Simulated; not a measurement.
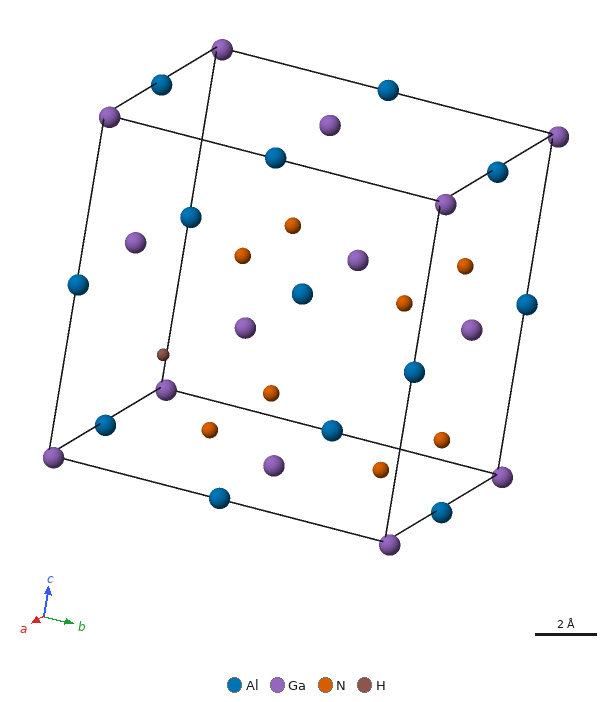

*The structure (ball-and-stick view of the cell of the calculation, seen slightly off an axis). An atom can appear more than once, as a periodic image.*

# Al₄Ga₄HN₈ (charge +1): single-point calculation

- system: Al₄Ga₄HN₈ (defect cell, 17 atoms in the cell, total charge +1)
- method: DFT, PBE, plane waves, PAW, no spin polarisation

The structure derives from a Materials Project entry. Some settings of this run were made unusual or wrong on purpose.

## Input
```yaml
crystal:
  lattice:
    - [5.98716908, 5.98716908, -8.43411358]
    - [-5.98716908, 5.98716908, 8.43411358]
    - [5.98716908, -5.98716908, 8.43411358]
  atoms:
    - { symbol: Al, position: [0.5017936813, 0.5045227898, 0.5025591947] }
    - { symbol: Al, position: [0.5159401261, 0.0086065768, -0.0074699566] }
    - { symbol: Al, position: [0.0048953357, 0.0065460296, 0.5015314841] }
    - { symbol: Al, position: [0.0062206585, 0.5103353168, 0.0038869776] }
    - { symbol: Ga, position: [0.5009994009, 0.5038784019, -0.0025296865] }
    - { symbol: Ga, position: [0.5198033242, 0.0098651517, 0.5299182624] }
    - { symbol: Ga, position: [-0.0203436171, 0.0098611385, -0.010156402] }
    - { symbol: Ga, position: [0.0062589918, 0.503894804, 0.5027216008] }
    - { symbol: "N", position: [0.2529794709, 0.3731915601, 0.6200516623] }
    - { symbol: "N", position: [0.2741846904, 0.9053240301, 0.1309753187] }
    - { symbol: "N", position: [0.75321911, 0.8726191528, 0.6192194278] }
    - { symbol: "N", position: [0.7568445654, 0.378161487, 0.1211545913] }
    - { symbol: "N", position: [0.2543195657, 0.3907114974, 0.1323698374] }
    - { symbol: "N", position: [0.2508233216, 0.8833996636, 0.6314890223] }
    - { symbol: "N", position: [0.7517519909, 0.8833838034, 0.1324503482] }
    - { symbol: "N", position: [0.758157492, 0.3907106691, 0.6361880031] }
    - { symbol: H, position: [0.4041561272, 0.1075315257, 0.2028735691] }
total_charge: 1
basis:
  ecutwfc: 420
  xc_grid: 2
kpoints:
  mp_grid: { grid: [3, 3, 3], shift: [0.0, 0.0, 0.0] }
hamiltonian:
  xc: pbe
scf:
  occupations: { method: gaussian, width: 0.02 }
  max_iter: 100
output:
  forces: true
  eigenvalues: true
```

Hardware: 4 threads of AMD EPYC (Zen 4), 24 GiB of memory available, shared host.

Launch command:
```bash
dft run input.yaml --threads 4 --pin off --max-ram 10240MiB --backend cpu --events-out ev --progress --plain --runs-dir out
```

## What the program printed
```
Engine: dft, x86_64-unknown-linux-gnu
Pseudopotentials: kind: paw
Pseudopotential: Al, paw, valence charge 3, recommended cutoff 420 eV (normal), Al.paw
Pseudopotential: Ga, paw, valence charge 13, recommended cutoff 420 eV (normal), Ga.paw
Pseudopotential: N, paw, valence charge 5, recommended cutoff 420 eV (normal), N.paw
Pseudopotential: H, paw, valence charge 1, recommended cutoff 420 eV (normal), H.paw
Functional definition: PBE
  parameter kappa = 0.804
  parameter beta = 0.06672455060314922
  exchange = pbe_x(kappa = kappa, mu = beta*pi^2/3)
  correlation = pbe_c(beta = beta)
Crystal: 17 atoms, lattice volume = 1209.323 Å³
Basis set: ecut = 420 eV, 23525 PW (Γ), exchange–correlation on 160×160×160 points (8 copies of the dense FFT grid, shifted against one another)
Bands: 69, of which v1, the nominal top of the filled ones, is band 52 counted from 1 (51 counted from 0)
Symmetry: 1 space group operations
Space group: P1 (ITA 1), of the structure as read, at distance tolerance 1.1e-4 Å
k-points: 14 of 27 (time reversal used)
Non-local potential: Al, projectors of the file, l = 0: 2, l = 1: 2, l = 2: 1
Non-local potential: Ga, projectors of the file, l = 0: 2, l = 1: 2, l = 2: 3, l = 3: 1
Non-local potential: N, projectors of the file, l = 0: 2, l = 1: 2, l = 2: 1
Non-local potential: H, projectors of the file, l = 0: 2, l = 1: 1
PAW form: soft (Blöchl's): semilocal exchange-correlation on the pseudo side does not see the compensation charge
PAW one-centre angular grid: Al, 110 points (default); XC on 64 Gauss nodes
PAW one-centre angular grid: Ga, 590 points (default); XC on 64 Gauss nodes
PAW one-centre angular grid: N, 110 points (default); XC on 64 Gauss nodes
PAW one-centre angular grid: H, 110 points (default); XC on 64 Gauss nodes
Initial density: superposition of atomic densities (neutral atoms scaled as one to the charged cell's electrons: chi_scale 0, normalization atom), corrected by the library's trained network
Initial wavefunctions: pseudopotential atomic-orbital guess
Functional: x = pbe(κ = 0.804, μ = 0.2195149727645171), c = pbe(β = 0.06672455060314922)
SCF iter   1: F=—  HF=-20302.903690 eV  |F-HF|=—  |Δ(HF+E_count)|=         —  Δρ=2.67e-2  dr2=1.97e1  ethr=1.77e-3  ⟨swp⟩=6.1  Hψ=3169  notcnv=0  defer=1
preconditioner: auto → LDOS  [metal: Δε(μ)=0.003 eV  Ē_g=2.578 eV  σ=0.020 eV  W_gap=0.07  n_scr=112 (ndim 8)  ℏωp=7.4 eV  f_vac=0.380  D(μ)=112.13/eV (n_scr^D=1410)  β→1.0]
SCF iter   2: F=—  HF=-20302.466353 eV  |F-HF|=—  |Δ(HF+E_count)|=   4.37e-1  Δρ=3.85e-2  dr2=4.40e1  ethr=1.77e-3  ⟨swp⟩=3.0  Hψ=2003  notcnv=0  defer=125  recentre
SCF iter   3: F=—  HF=-20302.138274 eV  |F-HF|=—  |Δ(HF+E_count)|=   3.28e-1  Δρ=2.47e-2  dr2=1.68e1  ethr=1.77e-3  ⟨swp⟩=2.0  Hψ=1682  notcnv=0  defer=125
SCF iter   4: F=—  HF=-20301.917392 eV  |F-HF|=—  |Δ(HF+E_count)|=   2.21e-1  Δρ=1.30e-2  dr2=4.71e0  ethr=1.77e-3  ⟨swp⟩=1.1  Hψ=1121  notcnv=0  defer=125
SCF iter   5: F=—  HF=-20301.857469 eV  |F-HF|=—  |Δ(HF+E_count)|=   5.99e-2  Δρ=6.91e-3  dr2=9.01e-1  ethr=1.77e-3  ⟨swp⟩=1.0  Hψ=841  notcnv=0  defer=125
SCF iter   6: F=—  HF=-20301.850876 eV  |F-HF|=—  |Δ(HF+E_count)|=   6.59e-3  Δρ=8.31e-3  dr2=1.85e0  ethr=8.67e-4  ⟨swp⟩=1.0  Hψ=841  notcnv=0  defer=125
SCF iter   7: F=—  HF=-20301.850914 eV  |F-HF|=—  |Δ(HF+E_count)|=   3.74e-5  Δρ=2.76e-3  dr2=1.89e-1  ethr=8.67e-4  ⟨swp⟩=1.0  Hψ=841  notcnv=0  defer=125
SCF iter   8: F=—  HF=-20301.856271 eV  |F-HF|=—  |Δ(HF+E_count)|=   5.36e-3  Δρ=1.83e-3  dr2=5.01e-2  ethr=1.82e-4  ⟨swp⟩=1.1  Hψ=1122  notcnv=0  defer=125
SCF iter   9: F=—  HF=-20301.857407 eV  |F-HF|=—  |Δ(HF+E_count)|=   1.14e-3  Δρ=5.74e-4  dr2=7.97e-3  ethr=4.82e-5  ⟨swp⟩=1.4  Hψ=869  notcnv=0  defer=125
SCF iter  10: F=—  HF=-20301.859899 eV  |F-HF|=—  |Δ(HF+E_count)|=   2.49e-3  Δρ=4.00e-4  dr2=1.91e-3  ethr=7.67e-6  ⟨swp⟩=1.9  Hψ=942  notcnv=0  defer=125
SCF iter  11: F=—  HF=-20301.861070 eV  |F-HF|=—  |Δ(HF+E_count)|=   1.17e-3  Δρ=5.32e-4  dr2=8.27e-3  ethr=1.84e-6  ⟨swp⟩=1.6  Hψ=858  notcnv=0  defer=125  recentre
SCF iter  12: F=—  HF=-20301.861257 eV  |F-HF|=—  |Δ(HF+E_count)|=   1.87e-4  Δρ=1.95e-4  dr2=5.35e-4  ethr=1.84e-6  ⟨swp⟩=1.0  Hψ=841  notcnv=0  defer=125
SCF iter  13: F=—  HF=-20301.861281 eV  |F-HF|=—  |Δ(HF+E_count)|=   2.42e-5  Δρ=9.10e-5  dr2=2.09e-4  ethr=5.14e-7  ⟨swp⟩=1.0  Hψ=841  notcnv=0  defer=125
SCF iter  14: F=—  HF=-20301.861283 eV  |F-HF|=—  |Δ(HF+E_count)|=   1.20e-6  Δρ=5.53e-5  dr2=6.57e-5  ethr=2.01e-7  ⟨swp⟩=1.0  Hψ=841  notcnv=0  defer=125
SCF iter  15: F=—  HF=-20301.861500 eV  |F-HF|=—  |Δ(HF+E_count)|=   2.17e-4  Δρ=4.98e-5  dr2=3.48e-5  ethr=6.32e-8  ⟨swp⟩=1.9  Hψ=927  notcnv=0  defer=125
SCF iter  16: F=—  HF=-20301.861507 eV  |F-HF|=—  |Δ(HF+E_count)|=   7.16e-6  Δρ=2.23e-5  dr2=1.49e-5  ethr=3.34e-8  ⟨swp⟩=1.1  Hψ=842  notcnv=0  defer=125
SCF iter  17: F=—  HF=-20301.861512 eV  |F-HF|=—  |Δ(HF+E_count)|=   4.63e-6  Δρ=3.26e-5  dr2=1.09e-5  ethr=1.43e-8  ⟨swp⟩=2.0  Hψ=1135  notcnv=0  defer=125
SCF iter  18: F=—  HF=-20301.861511 eV  |F-HF|=—  |Δ(HF+E_count)|=   3.68e-7  Δρ=2.59e-5  dr2=7.78e-6  ethr=1.05e-8  ⟨swp⟩=1.0  Hψ=841  notcnv=0  defer=125
SCF iter  19: F=—  HF=-20301.861512 eV  |F-HF|=—  |Δ(HF+E_count)|=   4.90e-7  Δρ=1.10e-5  dr2=1.78e-6  ethr=7.48e-9  ⟨swp⟩=1.0  Hψ=841  notcnv=0  defer=125
SCF iter  20: F=—  HF=-20301.861512 eV  |F-HF|=—  |Δ(HF+E_count)|=   2.43e-7  Δρ=6.62e-6  dr2=8.15e-7  ethr=1.71e-9  ⟨swp⟩=1.0  Hψ=841  notcnv=0  defer=125
SCF iter  21: F=—  HF=-20301.861512 eV  |F-HF|=—  |Δ(HF+E_count)|=   1.97e-7  Δρ=3.54e-6  dr2=3.38e-7  ethr=7.84e-10  ⟨swp⟩=1.1  Hψ=844  notcnv=0  defer=125
SCF iter  22: F=-20301.861512 eV  HF=-20301.861512 eV  |F-HF|=1.90e-8  |Δ(HF+E_count)|=   3.23e-8  Δρ=2.10e-6  dr2=8.97e-8  ethr=9.62e-11  ⟨swp⟩=19.6  Hψ=5238  notcnv=0
SCF 1 converged in 22 iterations: F = -20301.861512 eV  dr2 = 8.97e-8
  greatest PAW one-centre occupation: 0.996 electrons in one spin orbital (limit 2), on the Ga atom at site 7 (counted from 0), in its partial waves of l = 2
```

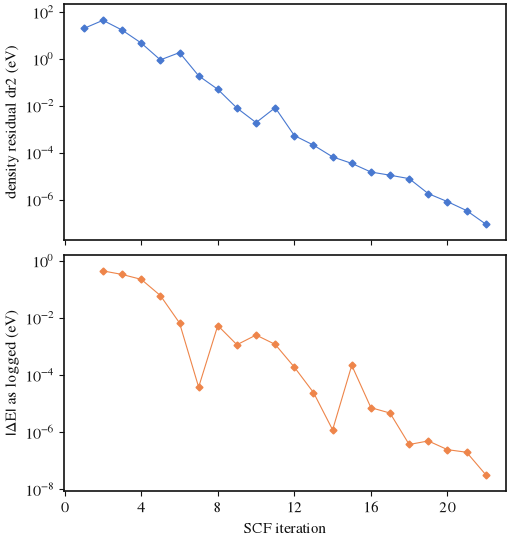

*Convergence of the self-consistent field: density residual dr2 and size of the energy change against the SCF iteration.*

The residual falls unevenly and jumps up by a factor of two or more 3 times on the way down.

```
SCF converged after 22 iterations
Free energy (F): -20301.861512 eV
Harris-Foulkes:  -20301.861512 eV  (|F-HF|=1.90e-8)
Internal energy: -20301.844760 eV  (E = F + TS)
E sigma→0 (E₀):  -20301.853136 eV
Entropy (-TS):   -0.016752 eV (-0.985 meV/atom)
Fermi energy:    -2.691133 eV
--- Per-component energies (eV) ---
  E_band       = -1152.230165
  E_kinetic    = 1434.703687
  E_local      = -15028.651957  (includes V_loc(G=0)·N_el)
  E_nonlocal   = 2105.263731
  E_hartree    = 6469.283060
  E_xc         = -845.012735
  E_vxc        = -857.286755  (∫ρ·V_xc dr)
  E_paw        = -10796.943568  (= ΣΔE_a)
  E_vpaw       = -1744.817390  (= ΣTr[D̂ρ^β])
  E_aug_tail   = -0.000656  (compensation charges beyond the density's cutoff)
  E_ewald      = -3640.486323
  E_smearing   = -0.016752  (= −TS)
  E_closure    = 0.000000  (closes the sum)
  E_deformation_potential = 2.572006  (in the stress; not in F)
  Σ components = -20301.861512   (vs F -20301.861512, Δ=0.00e0)
--- Forces (eV/Å), atoms counted from 1 ---
  atom   1  Al     0.00009781     0.00929121     0.01026324
  atom   2  Al    -0.00004119    -0.00504030     0.02809056
  atom   3  Al    -0.00002834     0.00800847     0.00970985
  atom   4  Al    -0.00014916    -0.41476340    -0.27405991
  atom   5  Ga     0.00264324     0.00447837     0.00380929
  atom   6  Ga     0.00572280    -0.01079549     0.01396179
  atom   7  Ga    -0.00609439    -0.01090868     0.01414158
  atom   8  Ga    -0.00263669     0.00441574     0.00386419
  atom   9  N      0.00006053     0.01626162    -0.12056110
  atom  10  N     -0.00214188     2.57420850     1.77273678
  atom  11  N      0.00014796    -0.02722725     0.02874515
  atom  12  N     -0.00007575     0.04729831    -0.16613075
  atom  13  N     -0.04352475    -0.00503067     0.15904619
  atom  14  N      0.12996122     0.10903484     0.10639858
  atom  15  N     -0.13032162     0.10936521     0.10619061
  atom  16  N      0.04357145    -0.00502634     0.15924466
  atom  17  H      0.00280889    -2.40355668    -1.85543105
  max |Σ_I F_I| component: 1.96e-5 eV/Å
--- Band table (eV; the first three rows and the last of 14) ---
  k-point 0: bands = ["-18.2446", "-18.2445", "-18.2437", "-18.2437", "-18.2423", "-18.2421", "-18.2404", "-18.2402", "-18.2397", "-18.2397", "-18.2389", "-18.2388", "-18.2382", "-18.2381", "-18.2334", "-18.2332", "-18.2219", "-18.2218", "-18.2212", "-18.2212", "-14.0312", "-13.8813", "-13.8771", "-13.8731", "-13.8704", "-13.8674", "-13.8660", "-13.8659", "-7.4812", "-7.4716", "-7.4673", "-7.4580", "-6.1397", "-5.9418", "-5.9280", "-5.9187", "-4.3500", "-2.8719", "-2.8630", "-2.8409", "-2.8401", "-2.8210", "-2.8173", "-2.7819", "-2.7646", "-2.7601", "-2.7555", "-2.7378", "-2.7313", "-2.7308", "-2.7146", "-2.7120", "-2.7078", "-2.6818", "-2.6812", "-2.6751", "-2.6569", "-2.5677", "-2.5221", "-2.4333", "-1.2854", "-0.8465", "-0.8443", "-0.8107", "-0.6492", "-0.5901", "-0.5717", "-0.5074", "-0.1956"]
  k-point 1: bands = ["-18.2445", "-18.2445", "-18.2437", "-18.2437", "-18.2423", "-18.2421", "-18.2404", "-18.2402", "-18.2397", "-18.2397", "-18.2389", "-18.2388", "-18.2382", "-18.2381", "-18.2334", "-18.2332", "-18.2219", "-18.2218", "-18.2212", "-18.2212", "-14.0312", "-13.8800", "-13.8779", "-13.8728", "-13.8703", "-13.8674", "-13.8667", "-13.8661", "-7.4793", "-7.4705", "-7.4685", "-7.4596", "-6.1391", "-5.9385", "-5.9270", "-5.9222", "-4.3513", "-2.8901", "-2.8842", "-2.8742", "-2.8646", "-2.8592", "-2.8277", "-2.8254", "-2.8102", "-2.7982", "-2.7749", "-2.7482", "-2.7315", "-2.7214", "-2.7084", "-2.6981", "-2.6927", "-2.6752", "-2.6115", "-2.5993", "-2.5572", "-2.5403", "-2.5084", "-2.4415", "-1.2725", "-0.7591", "-0.7346", "-0.7200", "-0.6136", "-0.5861", "-0.5485", "-0.4710", "-0.2841"]
  k-point 2: bands = ["-18.2446", "-18.2445", "-18.2437", "-18.2437", "-18.2423", "-18.2421", "-18.2404", "-18.2402", "-18.2397", "-18.2397", "-18.2389", "-18.2388", "-18.2382", "-18.2381", "-18.2334", "-18.2332", "-18.2219", "-18.2218", "-18.2212", "-18.2212", "-14.0312", "-13.8807", "-13.8770", "-13.8727", "-13.8703", "-13.8683", "-13.8661", "-13.8661", "-7.4807", "-7.4721", "-7.4668", "-7.4582", "-6.1388", "-5.9394", "-5.9289", "-5.9193", "-4.3581", "-2.8843", "-2.8760", "-2.8653", "-2.8567", "-2.8512", "-2.8287", "-2.8239", "-2.8036", "-2.7940", "-2.7822", "-2.7551", "-2.7357", "-2.7197", "-2.7096", "-2.6928", "-2.6892", "-2.6859", "-2.6110", "-2.6084", "-2.5596", "-2.5439", "-2.5077", "-2.4405", "-1.2999", "-0.7814", "-0.7369", "-0.7226", "-0.6058", "-0.5510", "-0.5260", "-0.4945", "-0.2619"]
  k-point 13: bands = ["-18.2446", "-18.2445", "-18.2437", "-18.2437", "-18.2423", "-18.2421", "-18.2404", "-18.2402", "-18.2397", "-18.2397", "-18.2389", "-18.2388", "-18.2382", "-18.2381", "-18.2334", "-18.2332", "-18.2219", "-18.2218", "-18.2212", "-18.2212", "-14.0312", "-13.8802", "-13.8771", "-13.8732", "-13.8700", "-13.8680", "-13.8667", "-13.8660", "-7.4813", "-7.4716", "-7.4671", "-7.4576", "-6.1389", "-5.9402", "-5.9288", "-5.9186", "-4.3536", "-2.8972", "-2.8758", "-2.8706", "-2.8567", "-2.8550", "-2.8515", "-2.8349", "-2.8217", "-2.8150", "-2.7878", "-2.7821", "-2.7210", "-2.7196", "-2.7134", "-2.7069", "-2.6535", "-2.6227", "-2.6190", "-2.5945", "-2.5520", "-2.5382", "-2.5296", "-2.4098", "-1.2794", "-0.7474", "-0.6889", "-0.6727", "-0.5938", "-0.5544", "-0.5012", "-0.4666", "-0.3113"]
```

## Outcome

| quantity | value |
| --- | --- |
| outcome | converged |
| electrons treated | 104 |
| free energy | −20301.8615 eV |
| Fermi energy | −2.691 eV |
| gap on the k-point mesh | none (metallic) |
| largest force (length of the vector) | 3.126 eV/Å |
| wall time | 34 s (CPU time 2.2 min) |
| peak memory | 2.5 GiB |

## Diagnosis

A setting was made wrong on purpose: a lattice typed in bohr (`crystal.lattice`). Numbers in bohr are read as ångström, so the cell is 1.89 times too large and the atoms hardly bond. The program still converged, but the numbers can't be taken as results for the intended system. The cell is charged and computed with a neutralising background, so its energy and pressure depend on the cell and aren't those of a real crystal.
